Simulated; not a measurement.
# Travelling and decaying states in SrTaNO₂

SrTaNO₂ (space group Pmm2, No. 25), with a = 4.055 Å, b = 4.098 Å and c = 4.076 Å. The states were computed for this cell by PBE. Shown are waves along the normal of the (100) plane, without any component across it: on the right those that travel, on the left how fast the others decay. Energies count from the highest filled level.

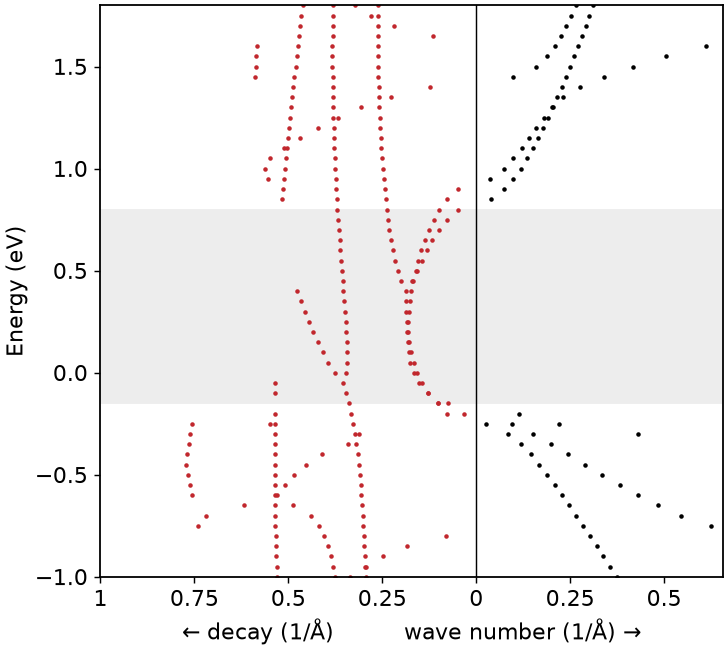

In the shaded range no wave travels along this direction; there every state dies off. The slowest one falls off by a factor e over 5.5 Å where it decays the fastest, 0.3 eV above the lower edge of that range. The chance to tunnel goes with the square of the amplitude: a layer 1.0 nm thick passes of the order of exp(−2 × 0.18 × 10) = 0.03 of the waves at that energy. PBE makes the gap too small as a rule, and with it the decay. The structure is taken as given: this run doesn't tell whether it is the form that the compound takes at room conditions.

Measured cost: 91 s on 2 threads of Arm Neoverse N1, shared host (SCF and transmission, PBE, SrTaNO2, 5 atoms, k-mesh 6×6×6, cutoff 420 eV).
